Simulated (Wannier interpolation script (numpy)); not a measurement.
# Mo under strain: spin Hall conductivity

Mo, cubic, space group Im3̄m (No. 229); a = 3.147 Å. Bands with spin–orbit coupling from PBE in Quantum ESPRESSO were turned into Wannier functions on 6 × 6 × 6 k-points and interpolated to 144 × 144 × 144 for the sum, with Fermi occupations at 300 K. σ^z_xy is the flow along x of spin along z, driven by a field along y. Values are in (ħ/e) S/cm and double in the other common unit, ħ/2e. The other runs stretch or squeeze this cell along z and keep its volume.

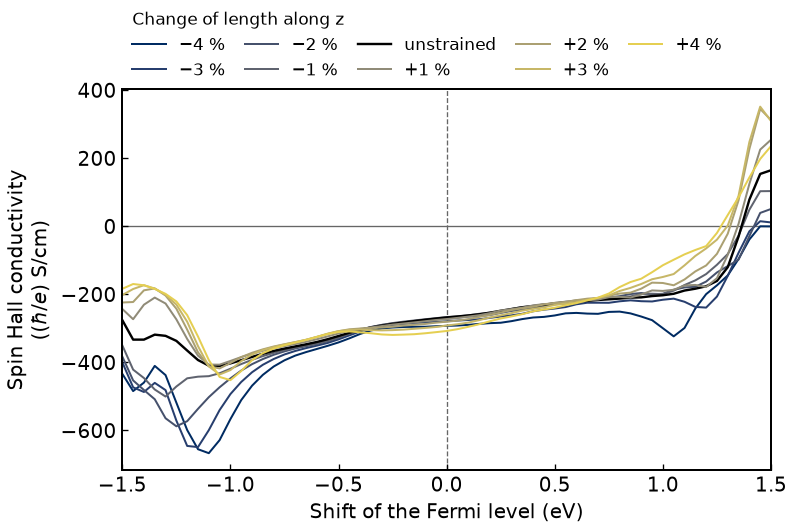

| change of length along z | spin Hall conductivity σ^z_xy at the Fermi level ((ħ/e) S/cm) |
| --- | --- |
| −4 % | −292 |
| −3 % | −279 |
| −2 % | −272 |
| −1 % | −267 |
| unstrained | −268 |
| +1 % | −273 |
| +2 % | −280 |
| +3 % | −292 |
| +4 % | −308 |

At the Fermi level the spin Hall conductivity σ^z_xy doesn't change in one direction: it is highest, −267 (ħ/e) S/cm, at −1 % and lowest, −308 (ħ/e) S/cm, at +4 %. Each curve has its own Fermi level as zero. The sums over the strained cells run over 96 × 96 × 96 points. Impurity scattering (skew scattering, side jump) isn't included.

Values given without a source come from calculations.

Wall times in the study that this comes from, which may hold more runs than are used here (PBE, spin-orbit, Mo, 1 atom, cutoff 925.2 eV), on shared hosts:

| program | run | k-mesh | hardware | runs | wall time |
| --- | --- | --- | --- | --- | --- |
| Quantum ESPRESSO's pw.x | SCF | 9×9×9 | 4 MPI ranks of Arm Neoverse V2 | 9 | 6.7 to 13 s each |
| Quantum ESPRESSO's pw.x | states at fixed density | 6×6×6 | 4 MPI ranks of Arm Neoverse V2 | 9 | 55 to 57 s each |
| Wannier interpolation script | sums over meshes up to 144×144×144 | 6×6×6 | 4 threads of Arm Neoverse V2 | 1 | 29 s |
| Wannier interpolation script | sums over meshes up to 96×96×96 | 6×6×6 | 4 threads of Arm Neoverse V2 | 8 | 19 to 20 s each |

Each time is that of one step. Some steps read the files of earlier runs, which need not all be listed here.
